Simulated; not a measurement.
## H_F in NaF (Fm-3m), charge +1

Aim: the structure, spin and electronic states of H_F in NaF (Fm-3m) with charge +1. The model is a cell of 54 host atoms with 1 F taken out and 1 H put in.

Program: an electronic-structure code. Level of theory: plane-wave PAW DFT, PBEsol, HSE06 and PBE0 form with 0.526 exact exchange; relaxation and single points of a defect supercell at fixed charge in a uniform background. Results are calculated unless marked as measured.

**1. Set-up**

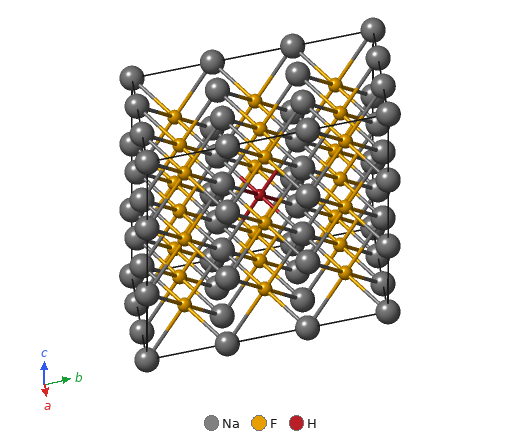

Start, viewed slightly off an axis; sodium grey, fluorine orange, hydrogen red. Bonds to atoms that aren't drawn are left out. Some periodic images of atoms are drawn too.

The cell holds 54 atoms: 27 Na, 26 F and 1 H. Its edges and angles: a = 9.816 Å, b = 9.816 Å, c = 9.816 Å, α = 60.0°, β = 60.0°, γ = 60.0°. It derives from NaF (space group Fm-3m). Nearest the centre at fractional (0.500, 0.500, 0.500): H28 at 0.00 Å, Na51 at 2.31 Å, Na47 at 2.31 Å, Na45 at 2.31 Å, Na35 at 2.31 Å, Na33 at 2.31 Å, Na29 at 2.31 Å, F44 at 3.27 Å. The cell carries charge +1.

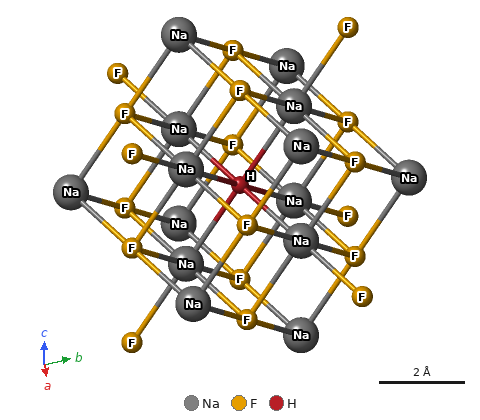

The atoms within 5 Å of the centre.

Structure file:

```xyz
54
Lattice="0.0000 6.9412 6.9412 6.9412 0.0000 6.9412 6.9412 6.9412 0.0000" Properties=species:S:1:pos:R:3 pbc="T T T"
Na    0.0000    0.0000    0.0000
F     2.3138    2.3138    2.3138
Na    2.3137    2.3137    0.0000
F     4.6275    4.6275    2.3138
Na    4.6275    4.6275    0.0000
F     6.9412    6.9412    2.3138
Na    2.3137    0.0000    2.3137
F     4.6275    2.3138    4.6275
Na    4.6274    2.3137    2.3137
F     6.9412    4.6275    4.6275
Na    6.9412    4.6275    2.3137
F     9.2550    6.9412    4.6275
Na    4.6275    0.0000    4.6275
F     6.9412    2.3138    6.9412
Na    6.9412    2.3137    4.6275
F     9.2550    4.6275    6.9412
Na    9.2550    4.6275    4.6275
F    11.5687    6.9412    6.9412
Na    0.0000    2.3137    2.3137
F     2.3138    4.6275    4.6275
Na    2.3137    4.6274    2.3137
F     4.6275    6.9412    4.6275
Na    4.6275    6.9412    2.3137
F     6.9412    9.2550    4.6275
Na    2.3137    2.3137    4.6274
F     4.6275    4.6275    6.9412
Na    4.6274    4.6274    4.6274
H     6.9412    6.9412    6.9412
Na    6.9412    6.9412    4.6274
F     9.2550    9.2550    6.9412
Na    4.6275    2.3137    6.9412
F     6.9412    4.6275    9.2550
Na    6.9412    4.6274    6.9412
F     9.2550    6.9412    9.2550
Na    9.2550    6.9412    6.9412
F    11.5687    9.2550    9.2550
Na    0.0000    4.6275    4.6275
F     2.3138    6.9412    6.9412
Na    2.3137    6.9412    4.6275
F     4.6275    9.2550    6.9412
Na    4.6275    9.2550    4.6275
F     6.9412   11.5687    6.9412
Na    2.3137    4.6275    6.9412
F     4.6275    6.9412    9.2550
Na    4.6274    6.9412    6.9412
F     6.9412    9.2550    9.2550
Na    6.9412    9.2550    6.9412
F     9.2550   11.5687    9.2550
Na    4.6275    4.6275    9.2550
F     6.9412    6.9412   11.5687
Na    6.9412    6.9412    9.2550
F     9.2550    9.2550   11.5687
Na    9.2550    9.2550    9.2550
F    11.5687   11.5687   11.5687
```

Known beforehand: the electronic dielectric constant, 1.90, and the static one, 5.29, computed on the host (DFPT, PBEsol).

The cell's shortest repeat is 9.8 Å.

Spin is on, and the cell's moment is fixed at 1 μB.

**2. Relaxing the atoms, PBEsol**

Each atom starts 0.05 Å or so off its site in a random direction: a symmetric start keeps its symmetry, and would miss off-centre moves and Jahn–Teller distortions. Forces are taken at one point at (¼, ¼, ¼). The cell holds 1 electron fewer than the neutral one, with a uniform background that keeps it neutral on the whole. The electron count is odd, so at least one spin is unpaired; this run locks the moment at 1 μB.

qp1_M1.relax/input.yaml

```yaml
crystal:
  lattice:
    - [0.0, 2.31374787, 2.31374787]
    - [2.31374787, 0.0, 2.31374787]
    - [2.31374787, 2.31374787, 0.0]
  atoms:
    - { symbol: Na, position: [0.0, 0.0, 0.0] }
    - { symbol: F, position: [0.5, 0.5, 0.5] }
  supercell: [3, 3, 3]
  defects: [{ substitution: { at: 27, symbol: H } }]
total_charge: 1
basis:
  ecutwfc: 420
  xc_grid: 2
hamiltonian:
  xc: pbesol
kpoints:
  mp_grid: { grid: [1, 1, 1], shift: [0.25, 0.25, 0.25] }
magnetization:
  spin_polarized: true
  initial_magnetization: 1
  spin_locking: { lock_magnetization: hard }
scf:
  occupations: { method: fixed }
  max_iter: 100
output:
  forces: true
  charged_corrections:
    epsilon: 1.9
    static_epsilon: 5.29
    defect_position: [0.5, 0.5, 0.5]
relax:
  f_tol: 0.02
  max_steps: 60
  random_displacement: { amplitude: 0.05, seed: 7059 }
checkpoint:
  write: "../qp1_M1.relax.run"
  compress: false
  write_wavefunctions: true
  write_every: 100000
```

Command:

```bash
> dft run input.yaml --threads 32 --pin off --max-ram 84787MiB --backend cuda --events-out ev --progress --plain --runs-dir out --max-vram 78GiB
```

Numbers of over 12 decimals in the logs are rounded to 6 here.

The log of the run:

```text
[... repeated set-up lines and file paths are left out, and long positions are rounded to six places ...]
Engine: dft, aarch64-unknown-linux-gnu
Pseudopotentials: kind: paw
Pseudopotential: Na, paw, valence charge 9, recommended cutoff 420 eV (normal), Na.paw
Pseudopotential: F, paw, valence charge 7, recommended cutoff 420 eV (normal), F.paw
Pseudopotential: H, paw, valence charge 1, recommended cutoff 420 eV (normal), H.paw
Functional definition: PBEsol
  exchange = pbesol_x
  correlation = pbesol_c
device memory: the entry about to start is reckoned to put 5.1 GiB on a device that reports 130.8 GiB free (of which the cap on the GPU budget leaves the run 78.0 GiB)
GPU FFT provider: cuFFT
GPU libraries: cuBLAS 13.8.1, cuFFT 12.4.0, cuSOLVER 12.3.2
GPU matrix products: emulated (plane waves: as basis.precision tells), large ones in fixed point in workspaces of 1.00 GiB
Crystal: 54 atoms, lattice volume = 668.870 Å³
Basis set: ecut = 420 eV, 13107 PW (Γ), exchange–correlation on 144×144×144 points (8 copies of the dense FFT grid, shifted against one another)
Bands: 267, of which v1, the nominal top of the filled ones, is band 213 counted from 1 (212 counted from 0)
Symmetry: 1 space group operations
k-points: 1
Non-local potential: Na, projectors of the file, l = 0: 3, l = 1: 2, l = 2: 1
Non-local potential: F, projectors of the file, l = 0: 2, l = 1: 2, l = 2: 1
Non-local potential: H, projectors of the file, l = 0: 2, l = 1: 1
PAW form: soft (Blöchl's): semilocal exchange-correlation on the pseudo side does not see the compensation charge
PAW frozen core: Na, regenerated for the run's functional, and the local potential with it (the file was generated under x = pbe(κ = 0.804, μ = 0.219515), c = pbe(β = 0.066725))
PAW frozen core: F, regenerated for the run's functional, and the local potential with it (the file was generated under x = pbe(κ = 0.804, μ = 0.219515), c = pbe(β = 0.066725))
PAW one-centre angular grid: Na, 110 points (default); XC on 64 Gauss nodes
PAW one-centre angular grid: F, 110 points (default); XC on 64 Gauss nodes
PAW one-centre angular grid: H, 110 points (default); XC on 64 Gauss nodes
Initial density: superposition of atomic densities (chi_scale 0.1, normalization cell, long waves kept (reshape's long-wave potential 0.49 eV rms))
Starting moments: Σ|m| = 1 μB on 54 of 54 sites
Initial wavefunctions: pseudopotential atomic-orbital guess
GPU buffer pool allocated for 373248 grid points (all kernels)
GPU transforms: local potential and band sums: pruned to the plane-wave sphere, on 72×72×72
Functional: x = pbesol(κ = 0.804, μ = 0.123457), c = pbesol(β = 0.046)
SCF iter   1: F=—  HF=-60824.133776 eV  |Δ(HF+E_count)|=         —  Δρ=1.09e-1 (↑1.05e-1 ↓1.09e-1)  dr2=2.35e2  dr2_m=1.78e-1  M=1.000 μB ∫|m|=1.059 μB  Hψ=1520
preconditioner: auto → Resta (q_TF=auto, 2.530 Å⁻¹)  ε∞=3.1  [insulator: Δε(μ)=0.018 eV  Ē_g=14.329 eV  n_scr=168 (ndim 8)  ℏωp=20.8 eV  f_vac=0.000  ε∞_Penn≈3.1]
spin=Collinear: Resta preconditioning applied to the charge; magnetization (m = ρ↑ − ρ↓) channel mixes plain (no charge-response kernel on spin).
SCF iter   2: F=—  HF=-60762.174965 eV  |Δ(HF+E_count)|=    6.20e1  Δρ=4.35e-2 (↑3.95e-2 ↓4.35e-2)  dr2=4.29e1  dr2_m=1.35e-1  M=1.000 μB ∫|m|=1.061 μB  Hψ=1389
SCF iter   3: F=—  HF=-60748.155635 eV  |Δ(HF+E_count)|=    1.40e1  Δρ=2.71e-2 (↑1.74e-2 ↓2.71e-2)  dr2=1.24e1  dr2_m=5.23e-1  M=1.000 μB ∫|m|=1.106 μB  Hψ=948
SCF iter   4: F=—  HF=-60746.633812 eV  |Δ(HF+E_count)|=    1.52e0  Δρ=2.15e-2 (↑1.10e-2 ↓2.15e-2)  dr2=6.23e0  dr2_m=4.22e-1  M=1.000 μB ∫|m|=1.146 μB  Hψ=945
SCF iter   5: F=—  HF=-60745.423837 eV  |Δ(HF+E_count)|=    1.21e0  Δρ=1.25e-2 (↑4.74e-3 ↓1.25e-2)  dr2=1.81e0  dr2_m=2.14e-1  M=1.000 μB ∫|m|=1.106 μB  Hψ=945
SCF iter   6: F=—  HF=-60745.230125 eV  |Δ(HF+E_count)|=   1.94e-1  Δρ=6.27e-3 (↑2.45e-3 ↓6.27e-3)  dr2=4.16e-1  dr2_m=4.38e-2  M=1.000 μB ∫|m|=1.070 μB  Hψ=663
SCF iter   7: F=—  HF=-60745.183925 eV  |Δ(HF+E_count)|=   4.62e-2  Δρ=6.96e-3 (↑1.23e-3 ↓6.96e-3)  dr2=4.65e-1  dr2_m=6.83e-2  M=1.000 μB ∫|m|=1.072 μB  Hψ=680
SCF iter   8: F=—  HF=-60745.201416 eV  |Δ(HF+E_count)|=   1.75e-2  Δρ=5.28e-3 (↑1.15e-3 ↓5.28e-3)  dr2=3.73e-1  dr2_m=3.96e-2  M=1.000 μB ∫|m|=1.077 μB  Hψ=615
SCF iter   9: F=—  HF=-60745.166663 eV  |Δ(HF+E_count)|=   3.48e-2  Δρ=3.75e-3 (↑2.98e-4 ↓3.75e-3)  dr2=1.80e-1  dr2_m=2.06e-2  M=1.000 μB ∫|m|=1.064 μB  Hψ=586
SCF iter  10: F=—  HF=-60745.149415 eV  |Δ(HF+E_count)|=   1.72e-2  Δρ=2.00e-3 (↑2.40e-4 ↓2.00e-3)  dr2=2.88e-2  dr2_m=5.95e-3  M=1.000 μB ∫|m|=1.055 μB  Hψ=507
SCF iter  11: F=—  HF=-60745.148682 eV  |Δ(HF+E_count)|=   7.33e-4  Δρ=1.33e-3 (↑2.77e-4 ↓1.33e-3)  dr2=1.71e-2  dr2_m=2.72e-3  M=1.000 μB ∫|m|=1.055 μB  Hψ=524
SCF iter  12: F=—  HF=-60745.149434 eV  |Δ(HF+E_count)|=   7.52e-4  Δρ=7.84e-4 (↑2.23e-4 ↓7.84e-4)  dr2=6.05e-3  dr2_m=7.59e-4  M=1.000 μB ∫|m|=1.053 μB  Hψ=550
SCF iter  13: F=—  HF=-60745.146543 eV  |Δ(HF+E_count)|=   2.89e-3  Δρ=1.72e-4 (↑8.04e-5 ↓1.72e-4)  dr2=2.84e-4  dr2_m=2.90e-5  M=1.000 μB ∫|m|=1.053 μB  Hψ=606
SCF iter  14: F=—  HF=-60745.146516 eV  |Δ(HF+E_count)|=   2.70e-5  Δρ=1.22e-4 (↑4.65e-5 ↓1.22e-4)  dr2=1.59e-4  dr2_m=1.94e-5  M=1.000 μB ∫|m|=1.053 μB  Hψ=728
SCF iter  15: F=—  HF=-60745.146503 eV  |Δ(HF+E_count)|=   1.27e-5  Δρ=3.18e-5 (↑1.93e-5 ↓3.18e-5)  dr2=1.25e-5  dr2_m=7.65e-7  M=1.000 μB ∫|m|=1.053 μB  Hψ=568
SCF iter  16: F=—  HF=-60745.146504 eV  |Δ(HF+E_count)|=   7.65e-7  Δρ=4.48e-5 (↑8.91e-6 ↓4.48e-5)  dr2=2.89e-5  dr2_m=2.55e-6  M=1.000 μB ∫|m|=1.053 μB  Hψ=1122
SCF iter  17: F=—  HF=-60745.146502 eV  |Δ(HF+E_count)|=   1.62e-6  Δρ=7.47e-6 (↑4.46e-6 ↓7.47e-6)  dr2=9.21e-7  dr2_m=6.68e-8  M=1.000 μB ∫|m|=1.053 μB  Hψ=1179
SCF iter  18: F=-60745.146502 eV  HF=-60745.146502 eV  |Δ(HF+E_count)|=   4.55e-8  Δρ=5.71e-6 (↑2.26e-6 ↓5.71e-6)  dr2=4.00e-7  dr2_m=3.70e-8  M=1.000 μB ∫|m|=1.053 μB  Hψ=961
SCF 1 converged in 18 iterations: F = -60745.146502 eV  dr2 = 4.00e-7
  greatest PAW one-centre occupation: 0.999 electrons in one spin orbital (limit 2), on the Na atom at site 30 (counted from 0), in its partial waves of l = 0
relax step   1: F+E_penalty+E_count = -60745.14650200 eV  Δ(F+E_penalty+E_count) = +0.000e0 eV  max|allowed force component| = 1.035e0 eV/Å  Δτ_max = 0.0000 Å  (18 SCF iters, dr2 threshold 1.00e-5 eV, accepted)
[... the SCF cycles and remarks between the steps are left out from here to the last step ...]
relax step   2: F+E_penalty+E_count = -60746.00240705 eV  Δ(F+E_penalty+E_count) = -8.559e-1 eV  max|allowed force component| = 5.516e-1 eV/Å  Δτ_max = 0.1504 Å  (7 SCF iters, dr2 threshold 6.69e-5 eV, accepted)
relax step   3: F+E_penalty+E_count = -60746.25818084 eV  Δ(F+E_penalty+E_count) = -2.558e-1 eV  max|allowed force component| = 1.586e-1 eV/Å  Δτ_max = 0.1944 Å  (7 SCF iters, dr2 threshold 1.90e-5 eV, accepted)
relax step   4: F+E_penalty+E_count = -60746.30953428 eV  Δ(F+E_penalty+E_count) = -5.135e-2 eV  max|allowed force component| = 2.777e-2 eV/Å  Δτ_max = 0.1699 Å  (8 SCF iters, dr2 threshold 2.08e-6 eV, accepted)
SCF iter   1: F=—  HF=-60746.299543 eV  |Δ(HF+E_count)|=         —  Δρ=6.31e-4 (↑6.31e-4 ↓6.23e-4)  dr2=3.61e-3  dr2_m=9.83e-4  M=1.000 μB ∫|m|=1.031 μB  Hψ=1006
SCF iter   2: F=—  HF=-60746.303573 eV  |Δ(HF+E_count)|=   4.03e-3  Δρ=4.60e-4 (↑4.60e-4 ↓4.35e-4)  dr2=1.81e-3  dr2_m=5.18e-4  M=1.000 μB ∫|m|=1.031 μB  Hψ=650
SCF iter   3: F=—  HF=-60746.310285 eV  |Δ(HF+E_count)|=   6.71e-3  Δρ=9.68e-5 (↑9.68e-5 ↓8.70e-5)  dr2=1.29e-4  dr2_m=7.33e-6  M=1.000 μB ∫|m|=1.031 μB  Hψ=890
SCF iter   4: F=—  HF=-60746.308131 eV  |Δ(HF+E_count)|=   2.15e-3  Δρ=2.95e-5 (↑2.65e-5 ↓2.95e-5)  dr2=1.32e-5  dr2_m=1.25e-6  M=1.000 μB ∫|m|=1.031 μB  Hψ=807
SCF iter   5: F=—  HF=-60746.311051 eV  |Δ(HF+E_count)|=   2.92e-3  Δρ=1.08e-5 (↑9.03e-6 ↓1.08e-5)  dr2=2.70e-6  dr2_m=3.03e-7  M=1.000 μB ∫|m|=1.031 μB  Hψ=716
SCF iter   6: F=—  HF=-60746.311053 eV  |Δ(HF+E_count)|=   2.12e-6  Δρ=4.42e-6 (↑2.45e-6 ↓4.42e-6)  dr2=4.29e-7  dr2_m=3.87e-8  M=1.000 μB ∫|m|=1.031 μB  Hψ=692
SCF iter   7: F=—  HF=-60746.311054 eV  |Δ(HF+E_count)|=   4.33e-7  Δρ=3.43e-6 (↑3.09e-6 ↓3.43e-6)  dr2=2.01e-7  dr2_m=7.12e-9  M=1.000 μB ∫|m|=1.031 μB  Hψ=1394
iter 8 did not close the SCF: its close was put off for a magnetic moment that had not settled (scf_convergence_deferred on its scf_iter line)
SCF iter   8: F=-60746.311054 eV  HF=-60746.311054 eV  |Δ(HF+E_count)|=   2.65e-8  Δρ=9.06e-7 (↑6.21e-7 ↓9.06e-7)  dr2=1.91e-8  dr2_m=1.83e-9  M=1.000 μB ∫|m|=1.031 μB  Hψ=1324
SCF iter   9: F=-60746.311054 eV  HF=-60746.311054 eV  |Δ(HF+E_count)|=   1.56e-8  Δρ=2.26e-7 (↑2.26e-7 ↓2.10e-7)  dr2=9.27e-10  dr2_m=5.55e-11  M=1.000 μB ∫|m|=1.031 μB  Hψ=1333
SCF 5 converged in 9 iterations: F = -60746.311054 eV  dr2 = 9.27e-10
relax step   5: F+E_penalty+E_count = -60746.31105372 eV  Δ(F+E_penalty+E_count) = -1.519e-3 eV  max|allowed force component| = 2.052e-3 eV/Å  Δτ_max = 0.0240 Å  (9 SCF iters, accepted)
NSCF: frozen V_eff on 1 k-points
the search or the solves at the SCF's close seem to have found levels that the self-consistency loop had missed (the run counts 2). By its estimate they hold under 1e-12 electrons; where the run keeps them, the occupations were computed again with them
SCF converged after 9 iterations
Stability checked in part: among states of this total moment the steps that led to this state did not find it unstable. No probe was made; neither looks for a lower state of another moment (fixed_total_moment; see scf.lower_state_search)
Magnetization: 1.0000 μB (213.0000 up, 212.0000 down)
Absolute magnetization: 1.0308 μB (∫|ρ↑−ρ↓|, with the PAW one-centre terms)
Spin contamination: 0.0014 ħ² per cell (⟨S²⟩ above its minimum at these occupations)
Per-site moments (μB) at R_I (Å): [(1.8875260382980126e-5, 0.936830), (-5.8319934887208355e-6, 0.952930), (9.569782010901301e-5, 0.952930), [... 6 left out ...]
Free energy (F): -60746.311054 eV
Harris-Foulkes:  -60746.311054 eV  (|F-HF|=7.28e-11)
Internal energy: -60746.311054 eV  (E = F + TS)
E sigma→0 (E₀):  -60746.311054 eV
Fermi energy:    0.929843 (↑ 0.927106, ↓ 0.929843) eV
--- Per-component energies (eV) ---
  E_band       = -6250.597901
  E_kinetic    = 8667.934867
  E_local      = -45869.595354  (includes V_loc(G=0)·N_el)
  E_nonlocal   = 5051.446888
  E_hartree    = 16336.808181
  E_xc         = -3111.044257
  E_vxc        = -4016.363004  (∫ρ·V_xc dr)
  E_paw        = -11875.574962  (= ΣΔE_a)
  E_vpaw       = -2757.687289  (= ΣTr[D̂ρ^β])
  E_aug_tail   = 0.050876  (compensation charges beyond the density's cutoff)
  E_ewald      = -29948.917533
  E_core_change = 2.580240  (= ΣΔE_core)
  E_smearing   = -0.000000  (= −TS)
  E_closure    = -0.000000  (closes the sum)
  E_deformation_potential = 12.899173  (in the stress; not in F)
  Σ components = -60746.311054   (vs F -60746.311054, Δ=0.00e0)
--- Forces (eV/Å), atoms counted from 1 ---
  atom   1  Na    -0.00033810     0.00026906    -0.00036086
  atom   2  F     -0.00003227    -0.00019979     0.00006840
  [... 4 atoms left out ...]
  [... 48 more lines of this table ...]
  max |Σ_I F_I| component: 4.52e-6 eV/Å
--- Charged-cell corrections in eV (Makov–Payne, q = +1.000 e, ε = 5.290) ---
  F (periodic)     = -60746.311054  (uncorrected; the corrections below are reported, never added to it)
  E_corr1          = +0.449495  (monopole, q²α_M/2εL)
  F Makov-Payne    = -60745.861558  (F + E_corr1; no measured alignment; for a localised charge, not one spread in a band: unchecked)
  no potential alignment in this run, which stands beside a crystal: run the host's input off dft write-host-input, and read the two finished runs by dft place-levels (neither reads a slab, a wire or a sheet, whose cell leaves a vacuum)
--- Band table (eV) ---
  k-point 0 ↑: bands = ["-46.0193", "-46.0178", "-46.0174", "-46.0172", "-46.0162", "-46.0160", "-45.7650", "-45.7613", "-45.7612", [... rest cut ...]
  k-point 0 ↓: bands = ["-46.0173", "-46.0158", "-46.0154", "-46.0152", "-46.0142", "-46.0140", "-45.7649", "-45.7612", "-45.7612", [... rest cut ...]
--- Relaxed structure (5 steps of the walk, 5 accepted, 0 SCFs on fresh bases) ---
  F+E_penalty+E_count = -60746.31105372 eV   max|allowed force component| = 2.052e-3 eV/Å
  atoms:
    - { symbol: Na, position: [0.000676, -6.065899376081317e-5, -0.000362] }
    - { symbol: F, position: [0.167040, 0.166348, 0.166112] }
    [... 4 atoms left out ...]
  [... 48 more lines of this table ...]
```

Elapsed: 4.8 s, on 1 × NVIDIA GB200 with 32 threads of Arm Neoverse V2, shared host; peak memory 1.5 GiB; 17 s of CPU time.

The steps of the relaxation:

| step | energy less that of the first step (eV) | largest force component (eV/Å) |
| --- | --- | --- |
| 1 | 0.0000 | 1.0347 |
| 2 | -0.8559 | 0.5516 |
| 3 | -1.1117 | 0.1586 |
| 4 | -1.1630 | 0.0278 |
| 5 | -1.1646 | 0.0021 |

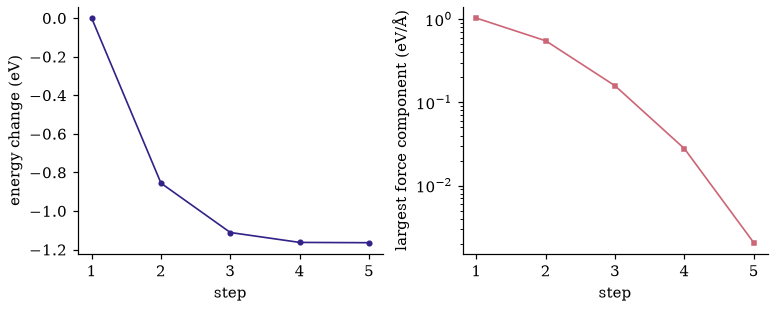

Energy and largest force along the relaxation.

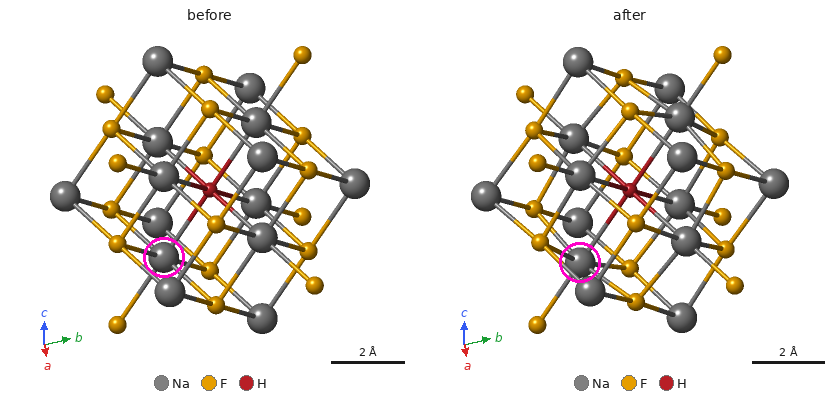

Before and after: the atoms that start within 5 Å of the centre. Na45, which moves most, is ringed if it is among them.

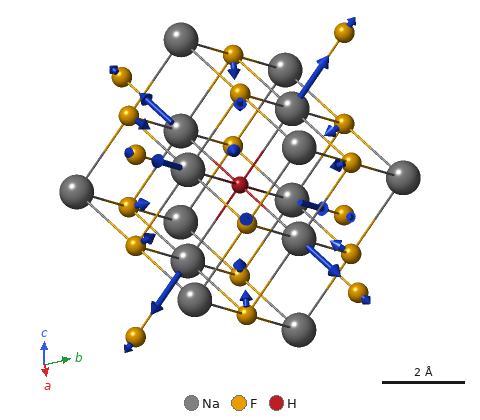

Displacements in the relaxation from the typed sites near the centre, exaggerated, the mean shift taken out; the longest in the cell stands for 0.20 Å.

The atoms that moved most (Å, from the sites as typed, ahead of the random displacement, the mean shift of all atoms taken out):

```
atom      dx      dy      dz  length
Na45  -0.196   0.000   0.000   0.196
Na51   0.000   0.000   0.195   0.195
Na33   0.000  -0.195   0.000   0.195
Na47   0.000   0.195   0.000   0.195
Na29   0.000   0.000  -0.194   0.194
Na35   0.194   0.000   0.000   0.194
 F46   0.000  -0.046  -0.046   0.066
 F44   0.046   0.000  -0.046   0.066
```

The largest force component ends at 0.0021 eV/Å, within the tolerance of 0.02 eV/Å. The energy fell by 1.16 eV, counted from the randomly displaced start.

Neighbours of H28 at the end:

```csv
atom,distance (Å)
Na45,2.503
Na51,2.505
Na33,2.507
Na47,2.511
Na29,2.512
Na35,2.515
F44,3.199
F26,3.201
F32,3.202
F40,3.204
F22,3.205
F46,3.205
F10,3.209
F34,3.209
F16,3.210
F24,3.212
```

(Part 1 of 2 ends here.)

[Logs are printed without paths, hosts, clocks, repeated set-up lines and the standing remarks that a program may print on its own settings, such as how far it seeks lower states.]

[Hosts, paths, dates, database ids (printed as entryN), source tags and the programs' standing remarks are cut or masked in the printed files.]

[A defect's name tells the site on which it was built; relaxed atoms can leave that site.]

[For some hosts the program warned that the k-mesh of the response run may be too coarse for force constants and the static dielectric constant; such warnings are not shown here.]
